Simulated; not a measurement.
# The substitutional impurity I_P in BP (F-43m) at charge +2

One charge state (+2) of a substitutional impurity in BP (F-43m), run in a cell of 54 host atoms with 1 P taken out and 1 I put in.

Main program and level: unnamed code; plane-wave PAW DFT, r2SCAN; relaxation and single points of a defect supercell at fixed charge in a uniform background.

**1. Starting point**

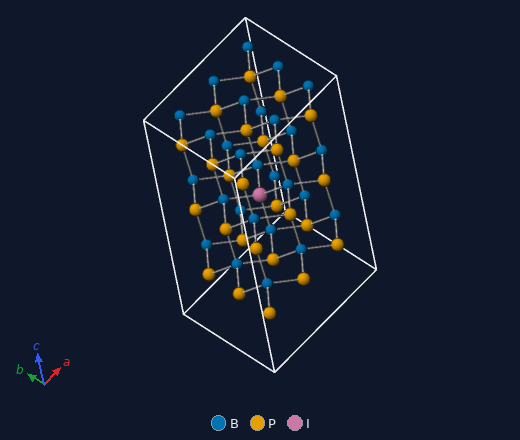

Start, viewed slightly off an axis; boron blue, phosphorus orange, iodine pink.

The cell holds 54 atoms: 27 B, 26 P and 1 I. Cell: a = 9.623 Å, b = 9.623 Å, c = 9.623 Å, α = 60.0°, β = 60.0°, γ = 60.0°. It derives from BP (space group F-43m). Nearest the centre at fractional (0.250, 0.583, 0.583): I10 at 0.00 Å, B35 at 1.96 Å, B29 at 1.96 Å, B17 at 1.96 Å, B33 at 1.96 Å, P28 at 3.21 Å, P14 at 3.21 Å, P6 at 3.21 Å. The cell carries charge +2.

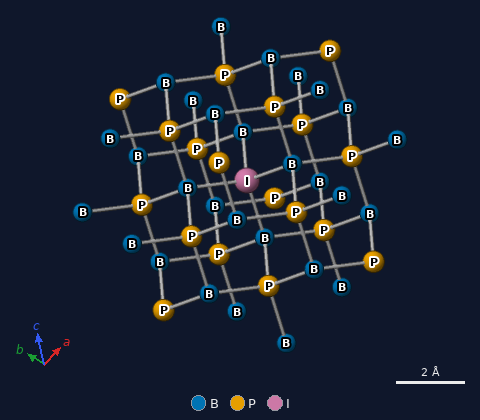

The atoms within 5 Å of the centre.

Known beforehand: the electronic dielectric constant, 9.31, and the static one, 9.42, computed on the host (DFPT, PBEsol, on the r2SCAN cell), and a cell off the functional's own equilibrium shifts the ionic part.

The cell's shortest repeat is 9.6 Å.

**2. Relaxation, r2SCAN**

Random displacements of about 0.05 Å break the site symmetry at the start, so that the relaxation can reach a distorted minimum if there is one. Forces are taken on a 2×2×2 shifted mesh. The cell holds 2 electrons fewer than the neutral one, with a uniform background that keeps it neutral on the whole.

qp2.relax/input.yaml reads:

```yaml
crystal:
  lattice:
    - [0.0, 6.80455623, 6.80455623]
    - [6.80455623, 0.0, 6.80455623]
    - [6.80455623, 6.80455623, 0.0]
  atoms:
    - { symbol: B, position: [0.0, 0.0, 0.0] }
    - { symbol: P, position: [0.25, 0.25, 0.25] }
    - { symbol: B, position: [0.0, 0.0, 0.33333333] }
    - { symbol: P, position: [0.25, 0.25, 0.58333333] }
    - { symbol: B, position: [0.0, 0.0, 0.66666667] }
    - { symbol: P, position: [0.25, 0.25, 0.91666667] }
    - { symbol: B, position: [0.0, 0.33333333, 0.0] }
    - { symbol: P, position: [0.25, 0.58333333, 0.25] }
    - { symbol: B, position: [0.0, 0.33333333, 0.33333333] }
    - { symbol: I, position: [0.25, 0.58333333, 0.58333333] }
    - { symbol: B, position: [0.0, 0.33333333, 0.66666667] }
    - { symbol: P, position: [0.25, 0.58333333, 0.91666667] }
    - { symbol: B, position: [0.0, 0.66666667, 0.0] }
    - { symbol: P, position: [0.25, 0.91666667, 0.25] }
    - { symbol: B, position: [0.0, 0.66666667, 0.33333333] }
    - { symbol: P, position: [0.25, 0.91666667, 0.58333333] }
    - { symbol: B, position: [0.0, 0.66666667, 0.66666667] }
    - { symbol: P, position: [0.25, 0.91666667, 0.91666667] }
    - { symbol: B, position: [0.33333333, 0.0, 0.0] }
    - { symbol: P, position: [0.58333333, 0.25, 0.25] }
    - { symbol: B, position: [0.33333333, 0.0, 0.33333333] }
    - { symbol: P, position: [0.58333333, 0.25, 0.58333333] }
    - { symbol: B, position: [0.33333333, 0.0, 0.66666667] }
    - { symbol: P, position: [0.58333333, 0.25, 0.91666667] }
    - { symbol: B, position: [0.33333333, 0.33333333, 0.0] }
    - { symbol: P, position: [0.58333333, 0.58333333, 0.25] }
    - { symbol: B, position: [0.33333333, 0.33333333, 0.33333333] }
    - { symbol: P, position: [0.58333333, 0.58333333, 0.58333333] }
    - { symbol: B, position: [0.33333333, 0.33333333, 0.66666667] }
    - { symbol: P, position: [0.58333333, 0.58333333, 0.91666667] }
    - { symbol: B, position: [0.33333333, 0.66666667, 0.0] }
    - { symbol: P, position: [0.58333333, 0.91666667, 0.25] }
    - { symbol: B, position: [0.33333333, 0.66666667, 0.33333333] }
    - { symbol: P, position: [0.58333333, 0.91666667, 0.58333333] }
    - { symbol: B, position: [0.33333333, 0.66666667, 0.66666667] }
    - { symbol: P, position: [0.58333333, 0.91666667, 0.91666667] }
    - { symbol: B, position: [0.66666667, 0.0, 0.0] }
    - { symbol: P, position: [0.91666667, 0.25, 0.25] }
    - { symbol: B, position: [0.66666667, 0.0, 0.33333333] }
    - { symbol: P, position: [0.91666667, 0.25, 0.58333333] }
    - { symbol: B, position: [0.66666667, 0.0, 0.66666667] }
    - { symbol: P, position: [0.91666667, 0.25, 0.91666667] }
    - { symbol: B, position: [0.66666667, 0.33333333, 0.0] }
    - { symbol: P, position: [0.91666667, 0.58333333, 0.25] }
    - { symbol: B, position: [0.66666667, 0.33333333, 0.33333333] }
    - { symbol: P, position: [0.91666667, 0.58333333, 0.58333333] }
    - { symbol: B, position: [0.66666667, 0.33333333, 0.66666667] }
    - { symbol: P, position: [0.91666667, 0.58333333, 0.91666667] }
    - { symbol: B, position: [0.66666667, 0.66666667, 0.0] }
    - { symbol: P, position: [0.91666667, 0.91666667, 0.25] }
    - { symbol: B, position: [0.66666667, 0.66666667, 0.33333333] }
    - { symbol: P, position: [0.91666667, 0.91666667, 0.58333333] }
    - { symbol: B, position: [0.66666667, 0.66666667, 0.66666667] }
    - { symbol: P, position: [0.91666667, 0.91666667, 0.91666667] }
  host:
    repeats: [3, 3, 3]
    atoms:
      - { symbol: B, position: [0.0, 0.0, 0.0] }
      - { symbol: P, position: [0.75, 0.75, 0.75] }
total_charge: 2
basis:
  ecutwfc: 500
  xc_grid: 2
hamiltonian:
  xc: r2scan
  pseudopotentials: { kind: paw, paw: { folder: soft_1 } }
kpoints:
  mp_grid: { grid: [2, 2, 2], shift: [0.5, 0.5, 0.5] }
scf:
  occupations: { method: fixed }
  max_iter: 100
output:
  forces: true
  charged_corrections:
    epsilon: 9.31
    static_epsilon: 9.42
    defect_position: [0.25, 0.583333, 0.583333]
relax:
  f_tol: 0.02
  max_steps: 80
  random_displacement: { amplitude: 0.05, seed: 5882 }
checkpoint:
  write: "../qp2.relax.run"
  compress: false
  write_wavefunctions: true
  write_every: 100000
```

Run with:

```
$ dft run input.yaml --threads 4 --pin off --max-ram 7536MiB --backend cpu --events-out ev --progress --plain --runs-dir out
```

Numbers of over 12 decimals in the logs are rounded to 6 here.

The log of the run:

```text
[... repeated set-up lines and file paths are left out, and long positions are rounded to six places ...]
Engine: dft, aarch64-unknown-linux-gnu
Pseudopotentials: kind: paw
Pseudopotential: B, paw, valence charge 3, recommended cutoff 500 eV (meta_gga), soft_1/B.paw
Pseudopotential: P, paw, valence charge 5, recommended cutoff 500 eV (meta_gga), soft_1/P.paw
Pseudopotential: I, paw, valence charge 17, recommended cutoff 500 eV (meta_gga), soft_1/I.paw
Functional definition: r2SCAN
  parameter k0 = 0.174
  parameter k1 = 0.065
  parameter a1 = 4.9479
  exchange = r2scan_x(k0 = k0, k1 = k1, a1 = a1)
  correlation = r2scan_c
Crystal: 54 atoms, lattice volume = 630.129 Å³
Basis set: ecut = 500 eV, 16049 PW (Γ), exchange–correlation on 144×144×144 points (8 copies of the dense FFT grid, shifted against one another)
Bands: 167, of which v1, the nominal top of the filled ones, is band 113 counted from 1 (112 counted from 0)
Symmetry: 1 space group operations
k-points: 4 of 8 (time reversal used)
Non-local potential: B, projectors of the file, l = 0: 2, l = 1: 2, l = 2: 1
Non-local potential: P, projectors of the file, l = 0: 2, l = 1: 2, l = 2: 1
Non-local potential: I, projectors of the file, l = 0: 2, l = 1: 2, l = 2: 2, l = 3: 1
PAW form: soft (Blöchl's): semilocal exchange-correlation on the pseudo side does not see the compensation charge
PAW frozen core: B, regenerated for the run's functional (the file was generated under x = pbe(κ = 0.804, μ = 0.219515), c = pbe(β = 0.066725))
PAW frozen core: P, regenerated for the run's functional (the file was generated under x = pbe(κ = 0.804, μ = 0.219515), c = pbe(β = 0.066725))
PAW frozen core: I, regenerated for the run's functional (the file was generated under x = pbe(κ = 0.804, μ = 0.219515), c = pbe(β = 0.066725))
PAW one-centre angular grid: B, 302 points (default); XC on 223 of its mesh's 2233 points in the sphere
PAW one-centre angular grid: P, 302 points (default); XC on 160 Gauss nodes
PAW one-centre angular grid: I, 590 points (default); XC on 160 Gauss nodes
Initial density: superposition of atomic densities (chi_scale 0.1, normalization cell, long waves kept (reshape's long-wave potential 0.24 eV rms))
Initial wavefunctions: pseudopotential atomic-orbital guess
Functional: x = r2scan, c = r2scan; τ floored in thin density (d = 2e-4 eV/Å³)
SCF iter   1: F=—  HF=-31547.564458 eV  |F-HF|=—  |Δ(HF+E_count)|=         —  Δρ=9.07e-2  dr2=7.22e1  dr2_τ=5.90e0  ethr=3.10e-3  ⟨swp⟩=5.8  Hψ=2372  notcnv=0  defer=196
preconditioner: auto → Resta (q_TF=auto, 2.300 Å⁻¹)  ε∞=4.4  [insulator: Δε(μ)=2.246 eV  Ē_g=11.762 eV  n_scr=136 (ndim 8)  ℏωp=21.7 eV  f_vac=0.000  ε∞_Penn≈4.4]
SCF iter   2: F=—  HF=-31532.473611 eV  |F-HF|=—  |Δ(HF+E_count)|=    1.51e1  Δρ=4.53e-2  dr2=1.57e1  dr2_τ=2.48e-1  ethr=3.10e-3  ⟨swp⟩=5.0  Hψ=1241  notcnv=0  defer=198
SCF iter   3: F=—  HF=-31530.197123 eV  |F-HF|=—  |Δ(HF+E_count)|=    2.28e0  Δρ=8.61e-3  dr2=5.16e-1  dr2_τ=1.91e-2  ethr=3.10e-3  ⟨swp⟩=5.2  Hψ=1014  notcnv=0  defer=201
SCF iter   4: F=—  HF=-31530.268287 eV  |F-HF|=—  |Δ(HF+E_count)|=   7.12e-2  Δρ=2.01e-3  dr2=2.89e-2  dr2_τ=1.31e-3  ethr=2.28e-4  ⟨swp⟩=2.5  Hψ=1143  notcnv=0  defer=208
SCF iter   5: F=—  HF=-31530.269992 eV  |F-HF|=—  |Δ(HF+E_count)|=   1.70e-3  Δρ=3.54e-4  dr2=1.01e-3  dr2_τ=8.58e-5  ethr=1.28e-5  ⟨swp⟩=4.2  Hψ=939  notcnv=0  defer=208
SCF iter   6: F=—  HF=-31530.269855 eV  |F-HF|=—  |Δ(HF+E_count)|=   1.37e-4  Δρ=8.53e-5  dr2=6.22e-5  dr2_τ=3.53e-6  ethr=4.48e-7  ⟨swp⟩=2.0  Hψ=1100  notcnv=0  defer=208
SCF iter   7: F=-31530.269855 eV  HF=-31530.269858 eV  |F-HF|=2.96e-6  |Δ(HF+E_count)|=   2.75e-6  Δρ=2.37e-5  dr2=4.92e-6  dr2_τ=2.33e-7  ethr=4.42e-9  ⟨swp⟩=6.0  Hψ=2259  notcnv=0
SCF 1 converged in 7 iterations: F = -31530.269855 eV  dr2 = 4.92e-6
  greatest PAW one-centre occupation: 0.999 electrons in one spin orbital (limit 2), on the I atom at site 9 (counted from 0), in its partial waves of l = 2
relax step   1: F+E_penalty+E_count = -31530.26985479 eV  Δ(F+E_penalty+E_count) = +0.000e0 eV  max|allowed force component| = 4.366e0 eV/Å  Δτ_max = 0.0000 Å  (7 SCF iters, dr2 threshold 1.00e-5 eV, accepted)
[... the SCF cycles and remarks between the steps are left out from here to the last step ...]
relax step   2: F+E_penalty+E_count = -31533.79402809 eV  Δ(F+E_penalty+E_count) = -3.524e0 eV  max|allowed force component| = 1.379e0 eV/Å  Δτ_max = 0.1957 Å  (6 SCF iters, dr2 threshold 1.00e-4 eV, accepted)
relax step   3: F+E_penalty+E_count = -31534.34098563 eV  Δ(F+E_penalty+E_count) = -5.470e-1 eV  max|allowed force component| = 8.340e-2 eV/Å  Δτ_max = 0.1004 Å  (5 SCF iters, dr2 threshold 1.00e-4 eV, accepted)
relax step   4: F+E_penalty+E_count = -31534.34395702 eV  Δ(F+E_penalty+E_count) = -2.971e-3 eV  max|allowed force component| = 2.230e-2 eV/Å  Δτ_max = 0.0115 Å  (5 SCF iters, dr2 threshold 4.35e-7 eV, accepted)
SCF iter   1: F=—  HF=-31534.344283 eV  |F-HF|=—  |Δ(HF+E_count)|=         —  Δρ=1.08e-4  dr2=7.82e-5  dr2_τ=3.50e-5  ethr=4.61e-7  ⟨swp⟩=5.0  Hψ=1322  notcnv=0  defer=207
SCF iter   2: F=—  HF=-31534.344091 eV  |F-HF|=—  |Δ(HF+E_count)|=   1.92e-4  Δρ=5.84e-5  dr2=1.92e-5  dr2_τ=1.63e-7  ethr=3.46e-8  ⟨swp⟩=2.0  Hψ=1132  notcnv=0  defer=207
SCF iter   3: F=—  HF=-31534.344089 eV  |F-HF|=—  |Δ(HF+E_count)|=   1.93e-6  Δρ=7.66e-6  dr2=2.96e-7  dr2_τ=1.39e-8  ethr=8.51e-9  ⟨swp⟩=2.0  Hψ=908  notcnv=0  defer=207
SCF iter   4: F=-31534.344089 eV  HF=-31534.344089 eV  |F-HF|=3.95e-9  |Δ(HF+E_count)|=   7.82e-8  Δρ=1.66e-6  dr2=1.77e-8  dr2_τ=7.48e-10  ethr=4.42e-11  ⟨swp⟩=5.0  Hψ=2207  notcnv=0
SCF 5 converged in 4 iterations: F = -31534.344089 eV  dr2 = 1.77e-8
relax step   5: F+E_penalty+E_count = -31534.34408906 eV  Δ(F+E_penalty+E_count) = -1.320e-4 eV  max|allowed force component| = 3.773e-3 eV/Å  Δτ_max = 0.0021 Å  (4 SCF iters, accepted)
NSCF: frozen V_eff on 4 k-points
the band table was solved once a step of the walk had ended and its energy, with any forces and stress, was formed, with the checks that follow a solve (4087 applications of the Hamiltonian). They found nothing against the state; [...]
iter 1 solved again at ethr=7.84e-12 eV; its pass at ethr=3.10e-3 eV (dr2=1.77e-8 eV) is discarded
SCF iter   1: F=—  HF=-31534.344089 eV  |F-HF|=—  |Δ(HF+E_count)|=         —  Δρ=1.66e-6  dr2=1.77e-8  dr2_τ=7.48e-10  ethr=7.84e-12  ⟨swp⟩=1.0  Hψ=1868  notcnv=0
SCF iter   2: F=-31534.344089 eV  HF=-31534.344089 eV  |F-HF|=2.25e-9  |Δ(HF+E_count)|=   3.72e-9  Δρ=1.03e-6  dr2=6.77e-9  dr2_τ=1.01e-10  ethr=7.83e-12  ⟨swp⟩=3.0  Hψ=1568  notcnv=0
SCF 6 converged in 2 iterations: F = -31534.344089 eV  dr2 = 6.77e-9
NSCF: frozen V_eff on 4 k-points
the band table was solved once a step of the walk had ended and its energy, with any forces and stress, was formed, with the checks that follow a solve (2540 applications of the Hamiltonian). They found nothing against the state; [...]
SCF converged after 2 iterations
Free energy (F): -31534.344089 eV
Harris-Foulkes:  -31534.344089 eV  (|F-HF|=2.25e-9)
Internal energy: -31534.344089 eV  (E = F + TS)
E sigma→0 (E₀):  -31534.344089 eV
Fermi energy:    9.349384 eV
--- Per-component energies (eV) ---
  E_band       = 179.078321
  E_kinetic    = 3329.918630
  E_local      = -3959.179953  (includes V_loc(G=0)·N_el)
  E_nonlocal   = 1130.504836
  E_hartree    = 1561.443330
  E_xc         = -2758.289367
  E_vxc        = -2974.108866  (∫ρ·V_xc dr)
  E_paw        = -21669.607137  (= ΣΔE_a)
  E_vpaw       = -606.704543  (= ΣTr[D̂ρ^β])
  E_aug_tail   = -0.000655  (compensation charges beyond the density's cutoff)
  E_vtau       = 135.761639  (kinetic-family band-sum trace: ∫τ·v_τ [+ j·A + Jᵃ·Aᵃ] dr)
  E_ewald      = -9166.347025
  E_core_change = -2.786748  (= ΣΔE_core)
  E_smearing   = -0.000000  (= −TS)
  E_closure    = 0.000000  (closes the sum)
  E_deformation_potential = 33.182081  (in the stress; not in F)
  Σ components = -31534.344089   (vs F -31534.344089, Δ=0.00e0)
--- Forces (eV/Å), atoms counted from 1 ---
  atom   1  B      0.00124456    -0.00118931    -0.00060100
  atom   2  P     -0.00039443    -0.00013812     0.00071683
  [... 5 atoms left out ...]
  atom   8  P     -0.00027775    -0.00135102     0.00226948
  [... 1 atom left out ...]
  atom  10  I      0.00178439     0.00012445     0.00374755
  [... 3 atoms left out ...]
  atom  14  P     -0.00070445    -0.00212523     0.00015776
  [... 1 atom left out ...]
  atom  16  P     -0.00143779    -0.00064294    -0.00176254
  atom  17  B     -0.00024624     0.00091296     0.00172199
  [... 4 atoms left out ...]
  atom  22  P     -0.00144459     0.00131947    -0.00231275
  [... 3 atoms left out ...]
  atom  26  P      0.00104146    -0.00045461    -0.00065293
  [... 2 atoms left out ...]
  atom  29  B      0.00239326    -0.00165205     0.00100330
  [... 3 atoms left out ...]
  atom  33  B     -0.00079857     0.00126405    -0.00105445
  [... 1 atom left out ...]
  atom  35  B      0.00055805     0.00154796    -0.00013233
  [... 19 atoms left out ...]
  max |Σ_I F_I| component: 1.91e-3 eV/Å
--- Charged-cell corrections in eV (Makov–Payne, q = +2.000 e, ε = 9.420) ---
  F (periodic)     = -31534.344089  (uncorrected; the corrections below are reported, never added to it)
  E_corr1          = +1.029977  (monopole, q²α_M/2εL)
  F Makov-Payne    = -31533.314112  (F + E_corr1; no measured alignment; for a localised charge, not one spread in a band: unchecked)
  no potential alignment in this run, which stands beside a crystal: run the host's input off dft write-host-input, and read the two finished runs by dft place-levels (neither reads a slab, a wire or a sheet, whose cell leaves a vacuum)
--- Band table (eV) ---
  k-point 0: bands = ["-39.5308", "-39.5281", "-39.5281", "-39.5125", [... 159 left out ...] "15.5949", "15.9506", "16.1339", "16.1340"]
  k-point 1: bands = ["-39.5308", "-39.5281", "-39.5281", "-39.5125", [... 159 left out ...] "15.9263", "15.9698", "16.0522", "16.1125"]
  [... further k-points left out ...]
--- Relaxed structure (5 steps of the walk, 5 accepted, 0 SCFs on fresh bases) ---
  F+E_penalty+E_count = -31534.34408906 eV   max|allowed force component| = 3.773e-3 eV/Å
  atoms:
    - { symbol: B, position: [0.000157, 0.000177, 0.000193] }
    - { symbol: P, position: [0.249993, 0.250106, 0.250128] }
    [... 5 atoms left out ...]
    - { symbol: P, position: [0.249296, 0.582355, 0.246365] }
    [... 1 atom left out ...]
    - { symbol: I, position: [0.250552, 0.583562, 0.583650] }
    [... 3 atoms left out ...]
    - { symbol: P, position: [0.249459, 0.922357, 0.246196] }
    [... 1 atom left out ...]
    - { symbol: P, position: [0.249445, 0.922624, 0.582520] }
    - { symbol: B, position: [-0.032559, 0.677635, 0.677650] }
    [... 4 atoms left out ...]
    - { symbol: P, position: [0.589322, 0.246157, 0.582530] }
    [... 3 atoms left out ...]
    - { symbol: P, position: [0.589313, 0.582509, 0.246176] }
    [... 2 atoms left out ...]
    - { symbol: B, position: [0.344597, 0.300450, 0.677668] }
    [... 3 atoms left out ...]
    - { symbol: B, position: [0.344570, 0.677630, 0.300534] }
    [... 1 atom left out ...]
    - { symbol: B, position: [0.344963, 0.678020, 0.678043] }
    [... 19 atoms left out ...]
```

The job ended after 2.7 min (4 threads of Arm Neoverse V1, shared host; peak memory 3.1 GiB).

Step by step:

```csv
step,energy less that of the first step (eV),largest force component (eV/Å)
1,0.0000,4.3663
2,-3.5242,1.3790
3,-4.0711,0.0834
4,-4.0741,0.0223
5,-4.0742,0.0038
```

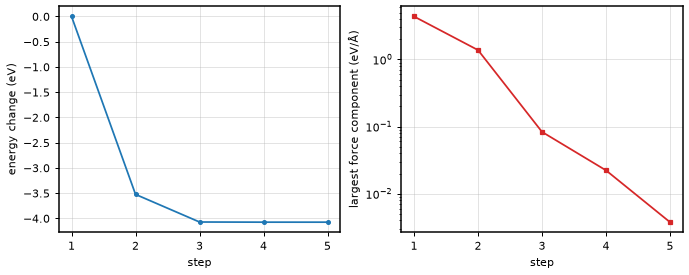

Energy and largest force along the relaxation.

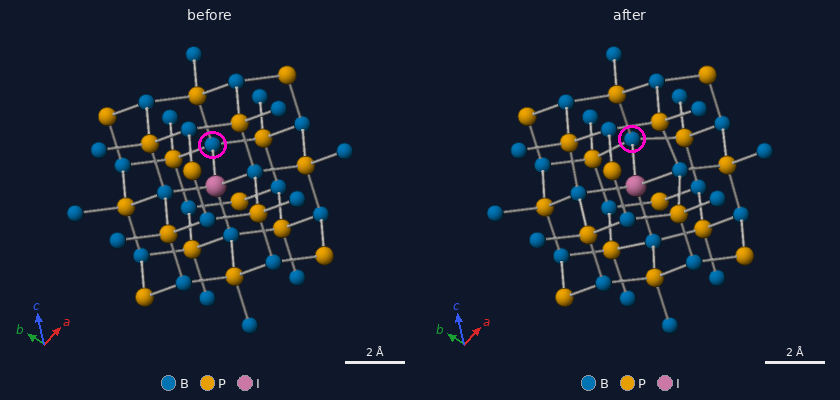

Before and after: the atoms that start within 5 Å of the centre. B35, which moves most, is ringed if it is among them.

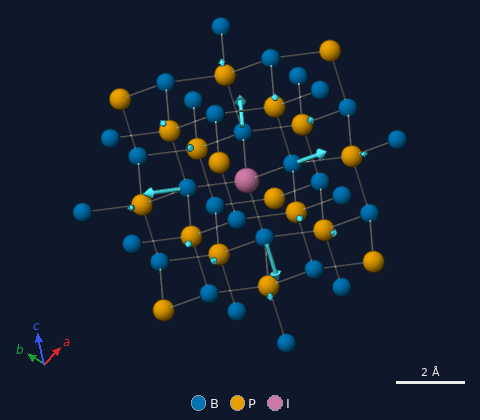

Displacements in the relaxation from the typed sites near the centre, exaggerated, the mean shift taken out; the longest in the cell stands for 0.27 Å.

The atoms that moved most (Å, from the sites as typed, ahead of the random displacement, the mean shift of all atoms taken out):

```csv
atom,dx,dy,dz,length
B35,0.153,0.153,0.153,0.266
B29,-0.150,0.148,-0.150,0.259
B17,0.148,-0.150,-0.150,0.259
B33,-0.150,-0.150,0.148,0.259
P12,0.034,0.034,-0.013,0.049
P28,-0.013,0.034,0.034,0.049
P16,0.034,-0.012,0.034,0.049
P4,-0.033,-0.015,-0.033,0.049
```

The largest force component ends at 0.0038 eV/Å, within the tolerance of 0.02 eV/Å. The energy fell by 4.07 eV, counted from the randomly displaced start.

Neighbours of I10 at the end:

```csv
atom,distance (Å)
B17,2.224
B29,2.224
B33,2.225
B35,2.226
P12,3.252
P28,3.252
P16,3.252
P6,3.253
P22,3.253
P48,3.253
P52,3.254
P26,3.254
P14,3.254
P4,3.257
P46,3.257
P8,3.258
```

(Part 1 of 2 ends here.)

[Logs are printed without paths, hosts, clocks, repeated set-up lines and the standing remarks that a program may print on its own settings, such as how far it seeks lower states.]

[Hosts, paths, dates, database ids (printed as entryN), source tags and the programs' standing remarks are cut or masked in the printed files.]

[A defect's name tells the site on which it was built; relaxed atoms can leave that site.]

[For some hosts the program warned that the k-mesh of the response run may be too coarse for force constants and the static dielectric constant; such warnings are not shown here.]
